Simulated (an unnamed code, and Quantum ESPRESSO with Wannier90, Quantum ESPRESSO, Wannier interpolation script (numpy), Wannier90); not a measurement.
**Ni: Hall conductivities by two programs**

The same cell of Ni goes through two programs. Which numbers are robust?

Calculated with the unnamed code, and Quantum ESPRESSO with Wannier90; PBE, plane waves, spinors with spin–orbit coupling; Wannier interpolation.

**What experiment says.** Anomalous Hall conductivity: -646 S/cm (counted along the magnetisation); bulk nickel, as quoted in X. Wang, D. Vanderbilt, J. R. Yates and I. Souza, arXiv:0708.0858 (2007), Table II.

**1. The structure**

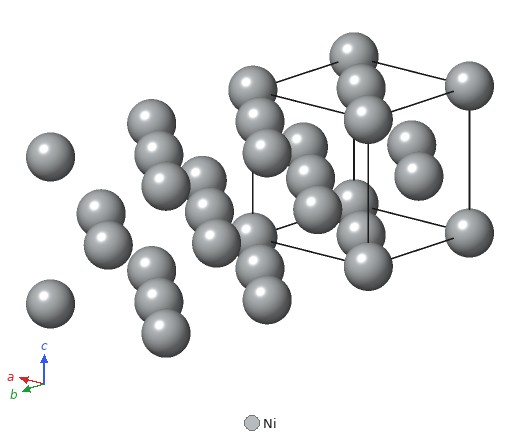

Start, viewed from a free direction; nickel light grey. 1×3×1 cells are drawn. This picture shows the conventional cell, with its axes. Some periodic images of atoms are drawn too.

As a file:

```cif
data_structure
_symmetry_space_group_name_H-M 'P 1'
_symmetry_Int_Tables_number 1
_cell_length_a 2.4918
_cell_length_b 2.4918
_cell_length_c 2.4918
_cell_angle_alpha 60.000
_cell_angle_beta 60.000
_cell_angle_gamma 60.000
_cell_volume 10.94
loop_
_atom_site_label
_atom_site_type_symbol
_atom_site_fract_x
_atom_site_fract_y
_atom_site_fract_z
_atom_site_occupancy
Ni1 Ni 0.00000 0.00000 0.00000 1
```

The cell is taken from the Crystallography Open Database. 

**2. The state with spin–orbit coupling, the unnamed code**

Without spin–orbit coupling the anomalous Hall conductivity of a collinear magnet vanishes, so the run uses two-component states. It also sets the energy scale for the windows of the Wannier step. With the coupling on, the direction of the moments lowers the symmetry and decides which components may be finite. A path through the zone is solved too, as a test for the model.

Starting order: parallel moments, majority spin along (0.00, 0.00, 1.00).

input.yaml

```yaml
crystal:
  lattice:
    - [0.0, 1.761935, 1.761935]
    - [1.761935, 0.0, 1.761935]
    - [1.761935, 1.761935, 0.0]
  atoms:
    - { symbol: Ni, position: [0.0, 0.0, 0.0], spin: 1.0, spin_axis: [0.0, 0.0, 1.0] }
kpoints:
  mp_grid: { grid: [10, 10, 10] }
  band_path:
    path:
      - [0.0, 0.0, 0.0]
      - [0.5, 0.0, 0.5]
      - [0.625, 0.25, 0.625]
      - [0.375, 0.375, 0.75]
      - [0.0, 0.0, 0.0]
      - [0.5, 0.5, 0.5]
    npoints: 15
scf:
  occupations: { method: fermi_dirac, width: 0.05 }
  n_extra_bands: 10
  max_iter: 120
hamiltonian:
  xc: pbe
  pseudopotentials: { kind: nc_fr }
magnetization:
  noncollinear: true
  spin_orbit: true
basis:
  ecutwfc: 1070.0
output:
  write_bands: true
  eigenvalues: true
checkpoint:
  write: ck
```

Run with:

```console
dft run input.yaml --threads 2 --pin off --max-ram 6144MiB --backend cpu --events-out ev --progress --plain --runs-dir out
```

Numbers of over 12 decimals in the logs are rounded to 6 here.

The log of the run:

```text
Warning: basis.ecutwfc = 1070 eV is below the records' recommended 1333.357926 eV, and the density's cutoff is lower with it unless basis.ecutrho_ratio is high enough to keep the records' density cutoff: compare with a run at a higher cutoff
scf.n_extra_bands = 10 over 18 filled bands (N_el = 18.0): the run solves 28 bands
Engine: dft, aarch64-unknown-linux-gnu
Pseudopotentials: kind: nc_fr
[...]
k-point 0: bands = [... 14 lower, 16.8228, 16.8600, 17.1504, 17.1661, 17.8614, 17.8661, 41.8138, 41.9906, ... 6 higher]
  k-point 1: bands = [... 14 lower, 16.8575, 16.9335, 17.1196, 17.1459, 17.8243, 17.8399, 40.1952, 40.1966, ... 6 higher]
  k-point 2: bands = [... 14 lower, 16.9442, 17.0571, 17.1065, 17.1618, 17.8401, 17.8911, 35.2391, 35.3599, ... 6 higher]
  k-point 101: bands = [... 14 lower, 17.9289, 18.6072, 18.8655, 18.9770, 20.7722, 20.8333, 27.5688, 27.8548, ... 6 higher]
[key lines of the parts left out:]
SCF converged after 13 iterations
Magnetization: |M| = 0.7236 μB,  M = (-0.0000, -0.0000, +0.7236) μB
Free energy (F): -4565.089492 eV
Fermi energy:    18.504599 eV
```

It took 23 s on 2 threads of Arm Neoverse V2, shared host; peak memory 0.39 GiB; 45 s of CPU time.

Numbers from this step:

```
Fermi energy  : 18.50 eV
magnetization : 0.7236 μB
```

The run ends ferromagnetic, in the typed pattern.

The cutoff lies under the one recommended for these potentials, to save time; total energies need not be converged at it.

**3. Wannier functions**

The dense sums are done on a tight-binding model made from this coarse mesh. The frozen window covers the Fermi energy, where the model has to be best; the outer window reaches high to give the trial orbitals states to project on.

Trial orbitals: Ni 4s, Ni 4p and Ni 3d (18 spinor functions). The windows are counted from the Fermi energy of the run before: outer to 48.0 eV above it, frozen to 3.0 eV.

input.yaml, the sections that differ from step 2:

```yaml
kpoints:
  mp_grid: { grid: [10, 10, 10] }
checkpoint:
  read: ck
  post_process_only: true
output:
  wannier:
    kmesh: [7, 7, 7]
    projections:
      - { species: Ni, l: s, shell: 4 }
      - { species: Ni, l: p, shell: 4 }
      - { species: Ni, l: d, shell: 3 }
    seedname: w
    disentanglement:
      window: [9.21, 66.5]
      frozen_window: [9.21, 21.5]
      conv_tol: 1.0e-07
      mix: 1.0
    minimise: true
    conv_tol: 1.0e-05
    max_iter: 1500
    write_tb: true
    ahc: { kmesh: [21, 21, 21], sigma_tolerance_s_per_cm: 10.0 }
# crystal, scf, hamiltonian, magnetization, basis: as in step 2
```

The log of the run:

```text
[...]
Ni: the file doesn't list 4p, so it is added from the neutral free atom
[...]
Crystal: 1 atoms, lattice volume = 10.940 Å³
Basis set: ecut = 1070 eV, 893 PW (Γ)
Bands: 28, of which v1, the nominal top of the filled ones, is band 18 counted from 1 (17 counted from 0)
Symmetry: 8 space group operations + 8 with time reversal
[...]
k-points: 102 of 1000 (time reversal used)
[...]
WARN: <dir> 2524 periodic images of 2524 elements of H(R) lie 4.88e-4 to 1.95e-3 Å beyond their element's nearest image, near the 9.77e-4 Å window within which an element is shared among its images; whether they share it moves the interpolated H(k) by 2.0e-2 eV (Frobenius norm, root mean square over the Brillouin zone); at the model's own mesh points H(k) does not change
[key lines of the parts left out:]
Magnetization: |M| = 0.7236 μB,  M = (+0.0000, -0.0000, +0.7236) μB
Free energy (F): -4565.089492 eV
Fermi energy:    18.504599 eV
```

Elapsed: 2.7 min, on 2 threads; peak memory 1 GiB; 5.4 min of CPU time.

This step gave:

| Property | Result |
| --- | --- |
| gauge-invariant spread | 9.517 Å² |
| total spread | 12.21 Å² |
| line searches of the spread | 48 |
| subspace iterations | 41 |
| mean miss of frozen states between mesh points | 0.007136 eV |

The run warns that some states missed the solver's threshold; the test on the path below shows whether that reached the model.

**4. Interpolation on dense meshes**

Now the model is summed over the zone. Several meshes show the convergence; the finer ones use the symmetry of the state to skip equivalent points.

A script picks the subspace from the projections, lowers the spread by a short descent, and takes spin and orbital operators from the orthonormalised projections. Pairs of states closer than 0.02 eV are damped in the spin and orbital sums (the key broadening serves the optics alone). Meshes are rounded to multiples of the Wannier mesh, and the results are averaged over the point group, which imposes its zeros and equalities. The tops of the windows are set anew from the energies on the Wannier mesh. The key l_leaves_out drops the listed p shells from the orbital operator. Vectors are given as (σ_yz, σ_zx, σ_xy). The axis is that of the majority spin, which the programs print as a positive magnetization (up less down electrons); the magnetic moment of electrons points against their spin, so papers that count along it give the other sign.

berry.in

```
seed = w
model = projections
fermi_energy = 18.50460
temperature = 100
threads = 2
electrons = 10
moments = 0.000 0.000 0.737
meshes = 35 35 35  70 70 70  105 105 105
reduce_mesh = true
outer_window = 9.21 59.97
frozen_window = 9.21 21.50
subspace_iterations = 15
spread_steps = 150
start = atomic
l_leaves_out = 2  # p shells of the metals
broadening = 0.1
plane = -0.5 -0.5 -0.0  1 0 0  0 1 0
plane_points = 61
node_window = 0.2
node_mesh = 14
tight_binding_limit = true
bands_file = bands.tsv
path = 0 0 0  0.5 0 0.5  0.625 0.25 0.625  0.375 0.375 0.75  0 0 0  0.5 0.5 0.5
check_window = 1.5
```

Run with:

```console
python berry.py berry.in
```

The log of the run:

```text
Wannier interpolation of Berry-phase quantities

 bands 46, functions 18, k-points 343 (7 7 7), neighbours 8
 states in the outer window: 22 to 36; frozen: 10 to 12
 subspace: Omega_I = 10.5039 A^2 after 15 iterations; least singular value of the projections 8.38e-02; spread descent 16 steps; share on the trial orbitals 0.9931
 total spread 17.1155 A^2
   n      centre (A)                     spread (A^2)
   1    0.0000    0.0000    0.0000     1.3766
   2    0.0000    0.0000    0.0000     1.3878
   3    0.0000    0.0000    0.0000     1.7118
   4    0.0000    0.0000    0.0000     1.7267
   5    0.0000    0.0000    0.0000     1.7118
   6    0.0000    0.0000    0.0000     1.7267
[...]
sums are averaged over 16 operations of the point group (8 with time reversal)
 Fermi level of the model for 10 electrons at 100 K: 18.5226 eV (+18 meV from the typed one)

 bands on the path within 1.5 eV of the Fermi level: miss against the run's own, r.m.s. 12.5 meV, largest 102 meV (720 levels)
 model ready after 10 s

 anomalous Hall conductivity at the Fermi level (S/cm)
   mesh            T = 0: yz          zx          xy    |  T: yz          zx          xy       seconds   points summed
   35   35   35          0.0         0.0      2498.7  |         0.0         0.0      2405.7      10.2     42875
   70   70   70          0.0         0.0      2884.3  |         0.0         0.0      2796.9       8.4     34986
  105  105  105          0.0         0.0      2305.9  |         0.0         0.0      2347.5      23.5     98784
 mesh 35 35 35: spin Hall z:xy x:yz y:zx    1386.5    2206.4    2008.6; orbital    1341.8    1427.9    1275.7; Nernst   0.000   0.000   2.221
 mesh 70 70 70: spin Hall z:xy x:yz y:zx    1533.2    2109.9    1905.6; orbital    1379.5    1396.1    1064.3; Nernst   0.000   0.000   4.899
 mesh 105 105 105: spin Hall z:xy x:yz y:zx    1359.8    2208.0    1987.7; orbital    1343.6    1412.6    1205.0; Nernst   0.000   0.000   0.595
 without the off-diagonal position elements, mesh 70 70 70, at T:         0.0         0.0      2796.4
 largest part removed by the averaging on the shifted mesh 35 35 35 (noise of model and mesh): ahc 77, shc 49, ohc 108

 at the Fermi level, T = 100 K: states below 10.001, density of states 1.630 /eV a cell
 anomalous Nernst conductivity yz zx xy (A/(m K)):     0.000     0.000     0.595
 plasma energies xx yy zz (eV):    6.782    6.782    6.736
 spin moment of the model (muB):    0.000    0.000    0.675
 orbital moment about the atoms (muB):   0.0000   0.0000   0.0560
 spin Hall conductivity ((hbar/e) S/cm); rows current, columns field
   x         0.0        0.0        0.0
             0.0        0.0     2208.0
             0.0    -1987.7        0.0
   y         0.0        0.0    -2208.0
             0.0        0.0        0.0
          1987.7        0.0        0.0
   z         0.0     1359.8        0.0
         -1359.8        0.0        0.0
             0.0        0.0        0.0
 orbital (atom-centred) Hall conductivity ((hbar/e) S/cm); rows current, columns field
   x         0.0        0.0        0.0
             0.0        0.0     1412.6
             0.0    -1205.0        0.0
   y         0.0        0.0    -1412.6
             0.0        0.0        0.0
          1205.0        0.0        0.0
   z         0.0     1343.6        0.0
         -1343.6        0.0        0.0
             0.0        0.0        0.0
[...]
curvature map on 61 x 61 points: largest |Omega| x y z (A^2)     6645.8     6645.8     2243.0

 touching points of neighbouring bands within 0.2 eV: 34 found (7 s; the search isn't exhaustive)
    k (fractional)              lower band  E-EF (eV)  Chern number
   0.1043   0.1043  -0.2642       11      -0.021 line or unresolved
   0.4656   0.4666  -0.0678        8       0.026 line or unresolved
  -0.1043  -0.1043   0.2642       11      -0.021 line or unresolved
  -0.3556  -0.3556   0.0000       11      -0.068       -1
   0.3556   0.3556   0.0000       11      -0.068       +1
   0.3685   0.3685   0.2642       11      -0.021 line or unresolved
  -0.3685  -0.3685  -0.2642       11      -0.021 line or unresolved
  -0.1043  -0.3685   0.0000       11      -0.021 line or unresolved
  -0.3685  -0.1043   0.0000       11      -0.021 line or unresolved
   0.3774  -0.0098   0.3872       10       0.076       -1
  -0.0098   0.3774   0.3872       10       0.076       -1
   0.1043   0.3685   0.0000       11      -0.021 line or unresolved
   0.3685   0.1043   0.0000       11      -0.021 line or unresolved
   0.3759   0.3759   0.0000       10      -0.032       -1
   0.4655  -0.4667  -0.0013        8       0.026 line or unresolved
  -0.4667   0.4655  -0.0013        8       0.026 line or unresolved
  -0.3540  -0.0603  -0.4143        9      -0.186 line or unresolved
  -0.0603  -0.3540  -0.4143        9      -0.186 line or unresolved
   0.4513  -0.0487   0.5000        8       0.011       -1
  -0.0487   0.4513   0.5000        8       0.011       -1
   0.0487  -0.4513   0.5000        8       0.011       +1
  -0.4513   0.0487   0.5000        8       0.011       +1
   0.4696  -0.4630   0.0066        8       0.026 line or unresolved
  -0.4630   0.4696   0.0066        8       0.026 line or unresolved
  -0.3759  -0.3759   0.0000       10      -0.032       +1
  -0.0346  -0.3984  -0.3873        9      -0.111       -1
  -0.3984  -0.0346  -0.3873        9      -0.111       -1
  -0.0531   0.3611   0.3080        9      -0.144 line or unresolved
   0.3611  -0.0531   0.3080        9      -0.144 line or unresolved
  -0.4693  -0.4632   0.0674        8       0.026 line or unresolved
   0.3528   0.0614   0.4142        9      -0.193 line or unresolved
   0.0614   0.3528   0.4142        9      -0.193 line or unresolved
  -0.0063  -0.3830  -0.3894        8      -0.083 line or unresolved
  -0.3830  -0.0063  -0.3894        8      -0.083 line or unresolved

 done after 66 s
```

Elapsed: 66 s, on 2 threads; peak memory 0.49 GiB.

The model follows the run's bands within 1.5 eV of the Fermi energy to 12 meV r.m.s. and 102 meV at worst, inside the 50 and 400 meV that were set as limits.

On the meshes from coarse to fine the Hall conductivity along the spin axis at 100 K reads 2406, 2797 and 2347 S/cm. The last step changes it by about 19 %, so the sum is not converged.

On the meshes from coarse to fine the spin Hall component z:xy at 100 K reads 1386, 1533 and 1360 (hbar/e) S/cm. The last step changes it by about 13 %, so the sum is not converged.

T = 100 K, mesh [105, 105, 105]. The anomalous Hall conductivity, xy by shift of the Fermi energy, zero at the neutral filling:

```tsv
shift of the Fermi energy (eV)	anomalous Hall conductivity, xy (S/cm)
-1.50	-1350
-1.25	-668
-1.00	-1768
-0.75	-2734
-0.50	-433
-0.25	219
0.00	2347
0.25	1042
0.50	276
0.75	152
1.00	97.5
1.25	67.9
1.50	50.1
```

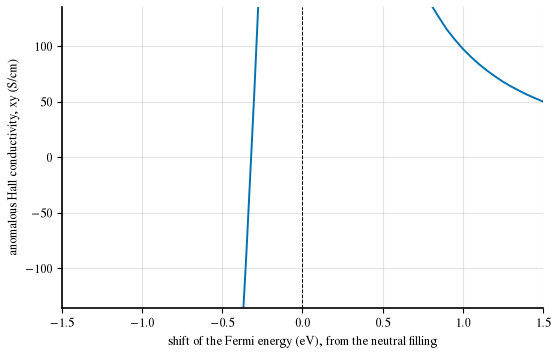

Anomalous Hall conductivity, xy against shift of the Fermi energy. Below 1 eV the curve runs off the scale.

T = 100 K, mesh [105, 105, 105]. Spin Hall conductivity, z:xy against shift of the Fermi energy, zero at the neutral filling:

```tsv
shift of the Fermi energy (eV)	spin Hall conductivity, z:xy ((hbar/e) S/cm)
-1.4	-677
-1.2	-221
-1.0	185
-0.8	1321
-0.6	255
-0.4	272
-0.2	504
0.0	1360
0.2	879
0.4	332
0.6	200
0.8	148
1.0	116
1.2	94.9
1.4	79.2
```

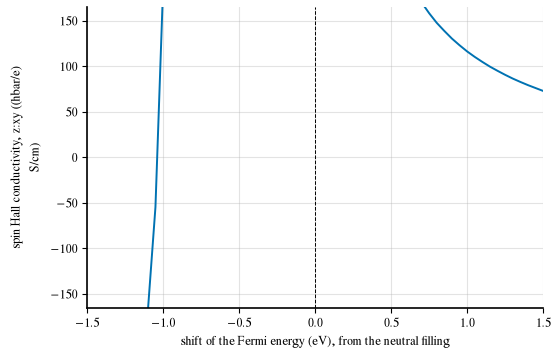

Spin Hall conductivity, z:xy against shift of the Fermi energy. Below 1 eV the curve runs off the scale.

**5. SCF on spinors, Quantum ESPRESSO**

The second program starts from the same cell and the same pattern of moments (typed as fractions of the valence charge, somewhat larger).

Starting order: parallel moments, majority spin along (0.00, 0.00, 1.00).

scf.in

```
&control
  calculation = 'scf', prefix = 'w', outdir = './tmp', pseudo_dir = './pseudo'
/
&system
  ibrav = 0, nat = 1, ntyp = 1
  ecutwfc = 66
  occupations = 'smearing', smearing = 'fd', degauss = 0.003675
  nbnd = 29
  noncolin = .true., lspinorb = .true.
  starting_magnetization(1) = 0.083, angle1(1) = 0.0000, angle2(1) = 0.0000
/
&electrons
  conv_thr = 1e-09, mixing_beta = 0.4, mixing_mode = 'plain', electron_maxstep = 100
/
CELL_PARAMETERS angstrom
 0.00000000 1.76193500 1.76193500
 1.76193500 0.00000000 1.76193500
 1.76193500 1.76193500 0.00000000
ATOMIC_SPECIES
 Ni 1.0 Ni.upf
ATOMIC_POSITIONS crystal
 Ni 0.00000000 0.00000000 0.00000000
K_POINTS automatic
 13 13 13 0 0 0
```

Run with:

```console
OMP_NUM_THREADS=1 mpirun -n 2 pw.x -nk 2 -in scf.in > scf.out
```

The log of the run:

```text
[excerpt: banner, timings and solver notes left out]
Program PWSCF v.7.5 starts
     bravais-lattice index     =            0
     lattice parameter (alat)  =       4.7087  a.u.
     unit-cell volume          =      73.8238 (a.u.)^3
     number of atoms/cell      =            1
     number of atomic types    =            1
     number of electrons       =        18.00
     number of Kohn-Sham states=           29
[...]
Called by *egterg:
     Called by h_psi:
     General routines
     Parallel routines
=------------------------------------------------------------------------------=
   JOB DONE.
=------------------------------------------------------------------------------=
=------------------------------------------------------------------------------=
   JOB DONE.
=------------------------------------------------------------------------------=
[key lines of the parts left out:]
total magnetization       =     0.00     0.00     0.63 Bohr mag/cell
!    total energy              =    -335.40001397 Ry
the Fermi energy is    18.4624 ev
convergence has been achieved in  11 iterations
```

Read from the output:

- Fermi energy: 18.46 eV
- magnetization: 0, 0, 0.63 μB
- absolute magnetization: 0.73 μB

The run ends ferromagnetic, in the typed pattern.

**6. States on the Wannier mesh**

This interface needs every point of a uniform mesh, without symmetry, and many empty states for the outer window.

nscf.in

```
&control
  calculation = 'nscf', prefix = 'w', outdir = './tmp', pseudo_dir = './pseudo', verbosity = 'low'
/
&system
  ibrav = 0, nat = 1, ntyp = 1
  ecutwfc = 66
  occupations = 'smearing', smearing = 'fd', degauss = 0.003675
  nbnd = 46
  noncolin = .true., lspinorb = .true.
  starting_magnetization(1) = 0.083, angle1(1) = 0.0000, angle2(1) = 0.0000
  nosym = .true., noinv = .true.
/
&electrons
  conv_thr = 1e-09, mixing_beta = 0.4, mixing_mode = 'plain', electron_maxstep = 100, diago_full_acc = .true.
/
CELL_PARAMETERS angstrom
 0.00000000 1.76193500 1.76193500
 1.76193500 0.00000000 1.76193500
 1.76193500 1.76193500 0.00000000
ATOMIC_SPECIES
 Ni 1.0 Ni.upf
ATOMIC_POSITIONS crystal
 Ni 0.00000000 0.00000000 0.00000000
K_POINTS crystal
343
 0.0000000000 0.0000000000 0.0000000000 0.00291545
 0.0000000000 0.0000000000 0.1428571429 0.00291545
 0.0000000000 0.0000000000 0.2857142857 0.00291545
 ... (the rest of the uniform mesh)
```

Run with:

```console
OMP_NUM_THREADS=1 mpirun -n 2 pw.x -nk 2 -in nscf.in > nscf.out
```

The log of the run:

```text
[excerpt: banner, timings and solver notes left out]
[banner, memory and clock lines left out]
     bravais-lattice index     =            0
     lattice parameter (alat)  =       4.7087  a.u.
     unit-cell volume          =      73.8238 (a.u.)^3
     number of atoms/cell      =            1
     number of atomic types    =            1
     number of electrons       =        18.00
     number of Kohn-Sham states=           46
     kinetic-energy cutoff     =      66.0000  Ry
     charge density cutoff     =     264.0000  Ry
[...]
new r_m :   0.4125 (alat units)  1.9424 (a.u.) for type    1
     The potential is recalculated from file :
     ./tmp/w.save/charge-density
     Starting wfcs are   20 randomized atomic wfcs +   26 random wfcs
     Band Structure Calculation
     End of band structure calculation
     Number of k-points >= 100: set verbosity='high' to print the bands.
     the Fermi energy is    18.4890 ev
     (compare with:    18.4624 eV, computed in scf)
     XML data file, pseudopotentials, collected wavefunctions
```

(Part 1 of 2 ends here.)

[Logs and program files are shortened in this print: banners, set-up blocks, solver, clock and traceback lines can be left out without a mark of their own.]

[Logs are printed without paths, hosts, clocks, repeated set-up lines and the standing remarks that a program may print on its own settings, such as how far it seeks lower states.]

[Hosts, paths, dates, database ids (printed as entryN), source tags and the programs' standing remarks are cut or masked in the printed files.]

[Where a cell is said to come from a database of computed structures, the database is the Materials Project.]

[Lattice constants of own cells that a recipe calls measured were typed without a cited source.]
